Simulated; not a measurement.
# CdAg (Pm-3m): a soft mode frozen in

Which phase does CdAg (Pm-3m) fall into along its unstable mode, and how much energy does it gain?

Method: DFT PBEsol, scalar-relativistic, plane waves, PAW; PAW set soft_1.

### 1. Starting point

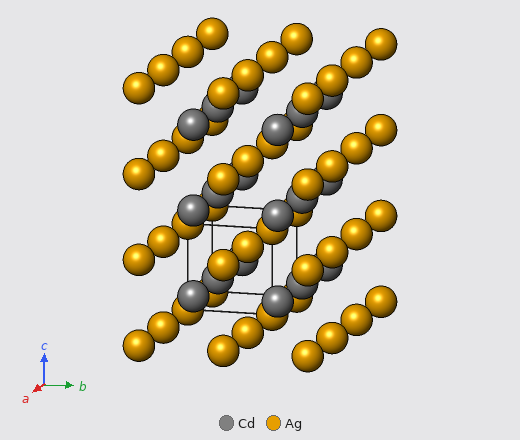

The cell as given, slightly off an axis (cadmium grey, silver orange). 3×2×3 cells are drawn. Some periodic images of atoms are drawn too.

### 2. The dispersion

The cell comes from relaxations at this level that are not shown. Stability and thermal properties need the whole zone. Linear response on a 4×4×4 q mesh gives force constants as far as a supercell of that size would.

input.yaml reads:

```yaml
crystal:
  lattice:
    - [3.3099760441, 0.0, 0.0]
    - [0.0, 3.3099760441, 0.0]
    - [0.0, 0.0, 3.3099760441]
  atoms:
    - { symbol: Cd, position: [0.5, 0.5, 0.5] }
    - { symbol: Ag, position: [0.0, 0.0, 0.0] }
kpoints:
  mp_grid: { grid: [12, 12, 12] }
hamiltonian:
  xc: pbesol
  pseudopotentials: { kind: paw, paw: { folder: soft_1 }, xc_functional: pbe }
scf:
  occupations: { method: methfessel_paxton, width: 0.2 }
output:
  eigenvalues: true
phonons:
  method: dfpt
  qmesh: [4, 4, 4]
  temperatures: { t_max: 1000, t_step: 50 }
  qpath:
    path:
      - [[0.0, 0.0, 0.0], [0.0, 0.5, 0.0], [0.5, 0.5, 0.0], [0.0, 0.0, 0.0], [0.5, 0.5, 0.5], [0.0, 0.5, 0.0]]
      - [[0.5, 0.5, 0.5], [0.5, 0.5, 0.0]]
    npoints: 10
```

The run is started by

```
$ dft run input.yaml --threads 4 --pin off --max-ram 10240MiB --backend cpu --events-out ev --progress --plain --runs-dir out
```

Numbers of over 12 decimals in the logs are rounded to 6 here.

The log of the run:

```text
Engine: dft, x86_64-unknown-linux-gnu
Pseudopotentials: kind: paw
Pseudopotential: Cd, paw, valence charge 20, recommended cutoff 420 eV (normal), soft_1/Cd.paw
Pseudopotential: Ag, paw, valence charge 19, recommended cutoff 420 eV (normal), soft_1/Ag.paw
Functional definition: PBEsol
  exchange = pbesol_x
  correlation = pbesol_c
Crystal: 2 atoms, lattice volume = 36.264 Å³
Basis set: ecut = 420 eV, 739 PW (Γ), exchange–correlation on 48×48×48 points (8 copies of the dense FFT grid, shifted against one another)
Bands: 24, of which v1, the nominal top of the filled ones, is band 20 counted from 1 (19 counted from 0)
Symmetry: 48 space group operations
k-points: 84 of 1728
Non-local potential: Cd, projectors of the file, l = 0: 3, l = 1: 2, l = 2: 2, l = 3: 1
Non-local potential: Ag, projectors of the file, l = 0: 3, l = 1: 2, l = 2: 2, l = 3: 1
PAW form: soft (Blöchl's): semilocal exchange-correlation on the pseudo side does not see the compensation charge
PAW frozen core: Cd, regenerated for the run's functional, and the local potential with it (the file was generated under x = pbe(κ = 0.804, μ = 0.219515), c = pbe(β = 0.066725))
PAW frozen core: Ag, regenerated for the run's functional, and the local potential with it (the file was generated under x = pbe(κ = 0.804, μ = 0.219515), c = pbe(β = 0.066725))
PAW one-centre angular grid: Cd, 590 points (default); XC on 64 Gauss nodes
PAW one-centre angular grid: Ag, 590 points (default); XC on 64 Gauss nodes
Initial density: superposition of atomic densities (chi_scale 0.1, normalization cell, long waves kept (reshape's long-wave potential 0.00 eV rms))
Initial wavefunctions: pseudopotential atomic-orbital guess
Functional: x = pbesol(κ = 0.804, μ = 0.123457), c = pbesol(β = 0.046)
SCF iter   1: F=—  HF=-15707.460596 eV  |F-HF|=—  |Δ(HF+E_count)|=         —  Δρ=9.27e-2  dr2=3.68e0  ethr=3.10e-3  ⟨swp⟩=4.6  Hψ=7363  notcnv=0
preconditioner: auto → Kerker (q_TF=auto, 2.762 Å⁻¹)  [metal: Δε(μ)=0.062 eV  Ē_g=12.563 eV  σ=0.200 eV  W_gap=0.26  n_scr=18 (ndim 8)  ℏωp=29.6 eV  f_vac=0.000  D(μ)=0.69/eV (n_scr^D=0)]
SCF iter   2: F=—  HF=-15706.651186 eV  |F-HF|=—  |Δ(HF+E_count)|=   8.09e-1  S|Δr|=    0.00e0  Δρ=2.42e-2  dr2=2.35e-1  ethr=3.10e-3  ⟨swp⟩=2.0  Hψ=4248  notcnv=0  defer=31
SCF iter   3: F=—  HF=-15706.596493 eV  |F-HF|=—  |Δ(HF+E_count)|=   5.47e-2  S|Δr|=    0.00e0  Δρ=1.23e-2  dr2=4.75e-2  ethr=6.03e-4  ⟨swp⟩=1.0  Hψ=2656  notcnv=0  defer=31
SCF iter   4: F=—  HF=-15706.590333 eV  |F-HF|=—  |Δ(HF+E_count)|=   6.16e-3  S|Δr|=    0.00e0  Δρ=2.93e-3  dr2=1.85e-3  ethr=1.22e-4  ⟨swp⟩=2.4  Hψ=3110  notcnv=0  defer=31
SCF iter   5: F=—  HF=-15706.590396 eV  |F-HF|=—  |Δ(HF+E_count)|=   6.32e-5  S|Δr|=    0.00e0  Δρ=7.52e-4  dr2=1.05e-4  ethr=4.74e-6  ⟨swp⟩=2.3  Hψ=3239  notcnv=0  defer=31
SCF iter   6: F=—  HF=-15706.590384 eV  |F-HF|=—  |Δ(HF+E_count)|=   1.25e-5  S|Δr|=    0.00e0  Δρ=2.24e-4  dr2=1.37e-5  ethr=2.68e-7  ⟨swp⟩=2.0  Hψ=3212  notcnv=0  defer=31
SCF iter   7: F=—  HF=-15706.590379 eV  |F-HF|=—  |Δ(HF+E_count)|=   4.68e-6  S|Δr|=    0.00e0  Δρ=3.02e-5  dr2=2.26e-7  ethr=3.53e-8  ⟨swp⟩=2.8  Hψ=3237  notcnv=0  defer=31
SCF iter   8: F=—  HF=-15706.590384 eV  |F-HF|=—  |Δ(HF+E_count)|=   5.24e-6  S|Δr|=    0.00e0  Δρ=6.14e-6  dr2=1.05e-8  ethr=5.80e-10  ⟨swp⟩=2.1  Hψ=2918  notcnv=0  defer=31
SCF iter   9: F=—  HF=-15706.590384 eV  |F-HF|=—  |Δ(HF+E_count)|=  4.20e-10  S|Δr|=    0.00e0  Δρ=5.13e-7  dr2=1.20e-10  ethr=2.70e-11  ⟨swp⟩=2.0  Hψ=2419  notcnv=0  defer=31
SCF iter  10: F=-15706.590384 eV  HF=-15706.590384 eV  |F-HF|=3.64e-12  |Δ(HF+E_count)|=  7.28e-12  S|Δr|=    0.00e0  Δρ=1.35e-7  dr2=9.13e-12  ethr=1.00e-12  ⟨swp⟩=6.6  Hψ=8630  notcnv=0
the search or the solves at the SCF's close seem to have found levels that the self-consistency loop had missed (the run counts 1). By its estimate they hold under 1e-12 electrons; where the run keeps them, the occupations were computed again with them
SCF 1 converged in 10 iterations: F = -15706.590384 eV  dr2 = 9.13e-12
  greatest PAW one-centre occupation: 1.001 electrons in one spin orbital (limit 2), on the Ag atom at site 1 (counted from 0), in its partial waves of l = 0
phonons: the bands overlap, so this run is a metal and interpolates without the dipole-dipole term. If the crystal is really an insulator or semiconductor, its LO-TO splitting is missing
NSCF: frozen V_eff on 84 k-points
WARN: eigensolver did not converge in 4 slots of this pass, the one above among them; of largest residual over every band (k=46): 1 band(s) unlocked (lowest unlocked band 23, counted from 0; max residual 6.53e-6 eV among the unlocked bands, 6.53e-6 eV over every band); of lowest unlocked band (k=21): band 23
NSCF: frozen V_eff on 196 k-points
DFPT response loops at q = (0, 0, 0) (fractional): preconditioner auto → Kerker (q_TF=auto, 2.762 Å⁻¹) (partly filled bands, converged f_vac=0.000); β = 1.00, the filter's whole step (`scf.mixing.beta` (0.50) is not read by the response loops under this deck's `scf.mixing.preconditioner`; to damp them name `kerker` or `kerker_dos`, under which they read `scf.mixing.beta`, and type it under 1.00, their step now; both keys bind the ground state too); Broyden in place of MSR1
NSCF: frozen V_eff on 1176 k-points
DFPT response loops at q = (0, 0, 0.25) (fractional): mixed as the last ones told, above
NSCF: frozen V_eff on 686 k-points
DFPT response loops at q = (0, 0, -0.5) (fractional): mixed as the last ones told, above
NSCF: frozen V_eff on 2016 k-points
DFPT response loops at q = (0, 0.25, 0.25) (fractional): mixed as the last ones told, above
NSCF: frozen V_eff on 1176 k-points
DFPT response loops at q = (0, 0.25, -0.5) (fractional): mixed as the last ones told, above
NSCF: frozen V_eff on 686 k-points
DFPT response loops at q = (0, -0.5, -0.5) (fractional): mixed as the last ones told, above
NSCF: frozen V_eff on 1872 k-points
DFPT response loops at q = (0.25, 0.25, 0.25) (fractional): mixed as the last ones told, above
NSCF: frozen V_eff on 2016 k-points
DFPT response loops at q = (0.25, 0.25, -0.5) (fractional): mixed as the last ones told, above
NSCF: frozen V_eff on 1176 k-points
DFPT response loops at q = (0.25, -0.5, -0.5) (fractional): mixed as the last ones told, above
NSCF: frozen V_eff on 392 k-points
DFPT response loops at q = (-0.5, -0.5, -0.5) (fractional): mixed as the last ones told, above
SCF converged after 10 iterations
Stability not checked: this state was not tested for a lower state beside it, because cold or Methfessel-Paxton smearing, or corrected tetrahedra, fill the levels in a way that the test cannot read (fill_not_monotonic; see scf.lower_state_search)
Free energy (F): -15706.590384 eV
Harris-Foulkes:  -15706.590384 eV  (|F-HF|=3.64e-12)
Internal energy: -15706.590937 eV  (E = F + TS)
E sigma→0 (E₀):  -15706.590522 eV
Entropy (-TS):   0.000552 eV (0.276 meV/atom)
Fermi energy:    16.936628 eV
--- Per-component energies (eV) ---
  E_band       = -595.999252
  E_kinetic    = 908.277319
  E_local      = -4828.832696  (includes V_loc(G=0)·N_el)
  E_nonlocal   = 155.834263
  E_hartree    = 2309.814641
  E_xc         = -314.731943
  E_vxc        = -398.155755  (∫ρ·V_xc dr)
  E_paw        = -7915.271171  (= ΣΔE_a)
  E_vpaw       = -1052.752391  (= ΣTr[D̂ρ^β])
  E_aug_tail   = 0.000618  (compensation charges beyond the density's cutoff)
  E_ewald      = -6022.346669
  E_core_change = 0.664701  (= ΣΔE_core)
  E_smearing   = 0.000552  (= −TS)
  E_closure    = -0.000000  (closes the sum)
  Σ components = -15706.590384   (vs F -15706.590384, Δ=0.00e0)
--- Band table (eV; the first three rows and the last of 84) ---
  k-point 0: bands = [... 16 lower, 12.6732, 12.6732, 12.6732, 21.9813, 21.9813, 21.9813, 26.7931, 27.8996]
  k-point 1: bands = [... 16 lower, 12.6191, 12.6191, 12.6609, 21.1372, 22.1775, 22.1775, 27.1016, 27.9181]
  k-point 2: bands = [... 16 lower, 12.4775, 12.4775, 12.6270, 19.4721, 22.7437, 22.7437, 27.2534, 27.9752]
  k-point 83: bands = [... 16 lower, 12.9501, 12.9501, 19.4345, 21.1550, 21.1550, 21.1550, 21.3249, 21.3249]
--- Phonons (Γ-DFPT): 2 representative perturbations + reference (Σ response iterations 6) ---
  ASR residual: 9.764e-5 → 0.000e0 eV/Å²; symmetrization residual: 2.308e-5 eV/Å²
  ASR residual per site (eV/Å²): 9.76e-5 1.24e-5
  Γ frequencies (cm⁻¹): 0.00 0.00 0.00 135.73 135.73 135.73
--- Phonons (arbitrary-q DFPT): 10 irreducible q on the 4×4×4 mesh ---
  q = [0.0000, 0.0000, 0.0000] (star 1, of the zone-centre solve; hermiticity 1.24e-5, symmetrization 8.00e-12): -0.00 -0.00 0.00 135.73 135.73 135.73
  q = [0.0000, 0.0000, 0.2500] (star 6, 4 solved perturbations in 1848 linear systems a pass and spin channel, the states on 588 of 1728 k-point pairs; hermiticity 8.20e-6, symmetrization 3.56e-12): 54.58 54.58 72.07 126.05 126.05 136.71
  q = [0.0000, 0.0000, -0.5000] (star 3, 4 solved perturbations in 1078 linear systems a pass and spin channel, the states on 343 of 1728 k-point pairs; hermiticity 8.70e-10, symmetrization 1.43e-8): 94.36 94.36 96.20 96.20 106.13 123.34
  q = [0.0000, 0.2500, 0.2500] (star 12, 4 solved perturbations in 3108 linear systems a pass and spin channel, the states on 1008 of 1728 k-point pairs; hermiticity 7.26e-6, symmetrization 1.12e-12): -6.37 73.45 94.94 116.30 116.93 148.96
  q = [0.0000, 0.2500, -0.5000] (star 12, 6 solved perturbations on 588 of 1728 k-point pairs; hermiticity 2.31e-6, symmetrization 4.42e-8): 49.19 52.27 98.11 98.60 143.85 148.90
  q = [0.0000, -0.5000, -0.5000] (star 3, 4 solved perturbations in 1078 linear systems a pass and spin channel, the states on 343 of 1728 k-point pairs; hermiticity 3.26e-6, symmetrization 1.33e-10): -16.99 -16.99 100.41 104.07 160.38 160.38
  q = [0.2500, 0.2500, 0.2500] (star 8, 2 solved perturbations on 936 of 1728 k-point pairs; hermiticity 1.87e-6, symmetrization 6.62e-12): 49.18 49.18 77.94 131.60 135.56 135.56
  q = [0.2500, 0.2500, -0.5000] (star 12, 4 solved perturbations in 3108 linear systems a pass and spin channel, the states on 1008 of 1728 k-point pairs; hermiticity 2.26e-6, symmetrization 3.74e-8): 46.50 53.90 92.91 104.86 142.58 147.77
  q = [0.2500, -0.5000, -0.5000] (star 6, 4 solved perturbations in 1848 linear systems a pass and spin channel, the states on 588 of 1728 k-point pairs; hermiticity 1.05e-6, symmetrization 1.51e-9): 46.83 46.83 93.68 102.47 144.59 144.59
  q = [-0.5000, -0.5000, -0.5000] (star 1, 2 solved perturbations on 196 of 1728 k-point pairs; hermiticity 3.42e-13, symmetrization 3.35e-12): 98.59 98.59 98.59 115.82 115.82 115.82
  sum rule: each row above includes the acoustic sum rule's correction from the zone centre's row sums; it moved no ω² by more than (0.49 cm⁻¹)²
  mesh force constants: q→R imaginary residual 4.12e-18; ASR residual 9.764e-5 → 0.000e0 eV/Å²; symmetrization residual 5.329e-15 eV/Å²
  interpolated dispersion: 62 rows × 6 modes
  density of states and harmonic sums: on the 20×20×20 q-mesh, interpolated from the force constants of a 4×4×4 supercell (no non-analytic term)
  largest difference from the sums on the solved wave vectors: F 9.21e-2 eV, S 1.15e-4 and C_V 2.34e-5 eV/K
  zero-point energy: 0.035759 eV/cell   skipped modes (ω ≤ 0): 26, of them read as no rigid motion or as one in doubt: 23 (5.775e-2 modes/cell left out, lowest -16.99 cm⁻¹)   left out of the sums: 9.69e-3 of the cell's modes: C_V's classical limit lies that fraction below 3 k_B per atom; for a crystal, a wire or a layer, F and S can be off by more, and a phonons.interpolated_qmesh denser along its periods is the remedy for the sampling
```

Elapsed: 3.6 min, on 4 threads of Intel Xeon Platinum 8488C (Sapphire Rapids), shared host; peak memory 2.2 GiB; 14 min of CPU time.

Numbers from this step:

```yaml
volume_per_atom: 18.13 Å³
gap_on_the_k_mesh: 0 eV
sum_rule_residual_before_enforcement: 9.76e-5 eV/Å²
lowest_frequency_on_the_path: -16.99 cm⁻¹
point_group: m-3m
highest_frequency_on_the_path_or_at_a_solved_wavevector: 160.4 cm⁻¹
highest_optical_mode_at_the_zone_centre_no_lo_to_term: 135.7 cm⁻¹
lowest_optical_zone_centre_mode: 135.7 cm⁻¹
lowest_mode_on_the_q_mesh_acoustic_modes_at_gamma_apart: -16.99 cm⁻¹
```

Frequencies (cm⁻¹) solved at each irreducible wavevector; negative means imaginary. Frequencies by wavevector, by row:

```
q in reciprocal lattice units  star  mode 1  mode 2  mode 3  mode 4  mode 5  mode 6
                        0 0 0     1       0       0       0   135.7   135.7   135.7
                     0 0 0.25     6    54.6    54.6    72.1     126     126   136.7
                     0 0 -0.5     3    94.4    94.4    96.2    96.2   106.1   123.3
                  0 0.25 0.25    12    -6.4    73.5    94.9   116.3   116.9     149
                  0 0.25 -0.5    12    49.2    52.3    98.1    98.6   143.8   148.9
                  0 -0.5 -0.5     3     -17     -17   100.4   104.1   160.4   160.4
               0.25 0.25 0.25     8    49.2    49.2    77.9   131.6   135.6   135.6
               0.25 0.25 -0.5    12    46.5    53.9    92.9   104.9   142.6   147.8
               0.25 -0.5 -0.5     6    46.8    46.8    93.7   102.5   144.6   144.6
               -0.5 -0.5 -0.5     1    98.6    98.6    98.6   115.8   115.8   115.8
```

Interpolated from a 4×4×4 q mesh. The phonon branches at the labelled points (cm⁻¹):

```
    point  branch 1  branch 2  branch 3  branch 4  branch 5  branch 6
        Γ         0         0         0       136       136       136
        X        94        94        96        96       106       123
        M       -17       -17       100       104       160       160
        Γ         0         0         0       136       136       136
        R        99        99        99       116       116       116
        X        94        94        96        96       106       123
jump to R        99        99        99       116       116       116
        M       -17       -17       100       104       160       160
```

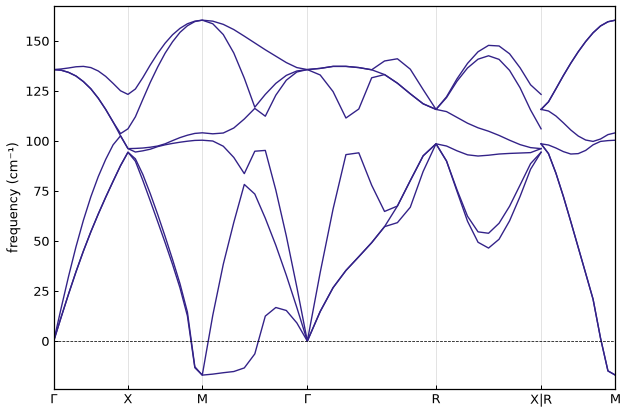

Phonon branches along the path.

Symmetry leaves 10 wavevectors to solve. The lowest mode among them, the acoustic zeros apart, lies at q = (0, -0.5, -0.5) and is imaginary, 17.0i cm⁻¹, so the energy falls along it.

### 3. The mode frozen in, largest atomic shift 0 Å

The mode followed lies at q = (0, -0.5, -0.5) with frequency 17.0i cm⁻¹ and is 2-fold degenerate, the softest among the wavevectors solved. At small amplitude the distorted cell has space group no. 10 by a symmetry search on the positions. The undistorted cell that holds it gives the zero of energy on the same k mesh.

System of this step: CdAg. Symmetry: Pm-3m, No. 221, cubic system. The conventional cell has a = 3.310 Å, b = 3.310 Å, c = 3.310 Å, α = 90.00°, β = 90.00°, γ = 90.00°. Nearest to Cd lie 8 Ag at 2.87 Å. Ag has 8 Cd at 2.87 Å nearest. Farther neighbours are not listed.

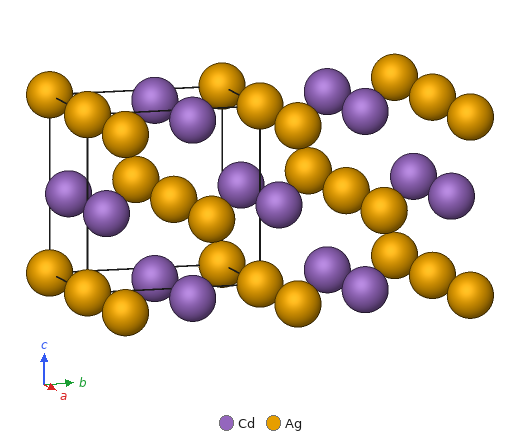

The cell of this step (cadmium purple, silver orange). 2×2×1 cells are drawn. Some periodic images of atoms are drawn too.

input.yaml, the sections that differ from step 2:

```yaml
crystal:
  lattice:
    - [-3.3099760441, 0.0, 0.0]
    - [0.0, -3.3099760441, -3.3099760441]
    - [0.0, -3.3099760441, 3.3099760441]
  atoms:
    - { symbol: Cd, position: [0.5, 0.0, 0.5] }
    - { symbol: Cd, position: [0.5, 0.5, 0.0] }
    - { symbol: Ag, position: [1.0, 0.5, 0.5] }
    - { symbol: Ag, position: [1.0, 0.0, 0.0] }
kpoints:
  mp_grid: { grid: [12, 10, 10] }
output:
  forces: true
  stress: true
  eigenvalues: true
# hamiltonian, scf: as in step 2
# phonons: removed
```

The log of the run:

```text
[...]
Crystal: 4 atoms, lattice volume = 72.528 Å³
Basis set: ecut = 420 eV, 1459 PW (Γ), exchange–correlation on 48×64×64 points (8 copies of the dense FFT grid, shifted against one another)
Bands: 47, of which v1, the nominal top of the filled ones, is band 39 counted from 1 (38 counted from 0)
Symmetry: 32 space group operations
[...]
k-points: 147 of 1200
[...]
k-point 0: bands = [... 35 lower, 12.6707, 12.9230, 15.4409, 15.4409, 18.4760, 18.8994, 21.9808, 21.9808, ... 4 higher]
  k-point 1: bands = [... 35 lower, 12.6668, 12.8351, 14.8640, 15.6249, 18.6522, 19.4705, 21.6923, 21.7332, ... 4 higher]
  k-point 2: bands = [... 35 lower, 12.6336, 12.6570, 13.8182, 16.1086, 18.7600, 20.9366, 21.0678, 21.1009, ... 4 higher]
  k-point 146: bands = [... 35 lower, 12.9223, 15.4405, 15.4405, 15.4407, 15.4407, 18.4760, 18.4760, 18.8994, ... 4 higher]
[key lines of the parts left out:]
SCF converged after 8 iterations
Free energy (F): -31413.189259 eV
Fermi energy:    16.979917 eV
P = ⅓ Tr σ = -0.1222 GPa (-1.222 kbar)
```

It took 3.5 s on 4 threads; peak memory 0.67 GiB.

Numbers from this step:

```
pressure                         : -0.1222 GPa
energy from the undistorted cell : 0 meV/atom
```

The run ends at a pressure of -0.12 GPa.

### 4. The mode frozen in, largest atomic shift 0.08 Å

The atoms are moved along the unstable eigenvector, the largest shift by 0.08 Å, with the cell fixed.

input.yaml, the sections that differ from step 3:

```yaml
crystal:
  lattice:
    - [-3.3099760441, 0.0, 0.0]
    - [0.0, -3.3099760441, -3.3099760441]
    - [0.0, -3.3099760441, 3.3099760441]
  atoms:
    - { symbol: Cd, position: [0.5, 0.0053329262, 0.5140253723] }
    - { symbol: Cd, position: [0.5, 0.4946670738, -0.0140253723] }
    - { symbol: Ag, position: [1.0, 0.5060740534, 0.4840254941] }
    - { symbol: Ag, position: [1.0, -0.0060740534, 0.0159745059] }
# kpoints, hamiltonian, scf, output: as in step 3
```

The log of the run:

```text
[...]
Crystal: 4 atoms, lattice volume = 72.528 Å³
Basis set: ecut = 420 eV, 1459 PW (Γ), exchange–correlation on 48×64×64 points (8 copies of the dense FFT grid, shifted against one another)
Bands: 47, of which v1, the nominal top of the filled ones, is band 39 counted from 1 (38 counted from 0)
Symmetry: 4 space group operations
[...]
k-points: 364 of 1200
[...]
k-point 0: bands = [... 35 lower, 12.6790, 12.9174, 15.4348, 15.4844, 18.4531, 18.8650, 21.9799, 22.0364, ... 4 higher]
  k-point 1: bands = [... 35 lower, 12.6743, 12.8326, 14.8884, 15.6286, 18.6432, 19.4261, 21.7542, 21.8001, ... 4 higher]
  k-point 2: bands = [... 35 lower, 12.6397, 12.6689, 13.8392, 16.1110, 18.7487, 20.7915, 21.1449, 21.2377, ... 4 higher]
  k-point 363: bands = [... 35 lower, 12.9303, 15.4394, 15.4470, 15.4536, 15.4654, 18.4527, 18.4743, 18.8892, ... 4 higher]
[key lines of the parts left out:]
SCF converged after 8 iterations
Free energy (F): -31413.190251 eV
Fermi energy:    16.978076 eV
P = ⅓ Tr σ = -0.0988 GPa (-0.988 kbar)
```

Elapsed: 8.8 s, on 4 threads; peak memory 1 GiB; 34 s of CPU time.

This step gave:

* pressure: -0.09875 GPa
* energy from the undistorted cell: -0.254 meV/atom

The energy, extrapolated to zero smearing, is -0.25 meV/atom against the undistorted cell.

The run ends at a pressure of -0.10 GPa, with forces up to 0.0048 eV/Å.

(Continued in part 2 of 3.)

[Logs are printed without paths, hosts, clocks, repeated set-up lines and the standing remarks that a program may print on its own settings, such as how far it seeks lower states.]

[Hosts, paths, dates, database ids (printed as entryN), source tags and the programs' standing remarks are cut or masked in the printed files.]
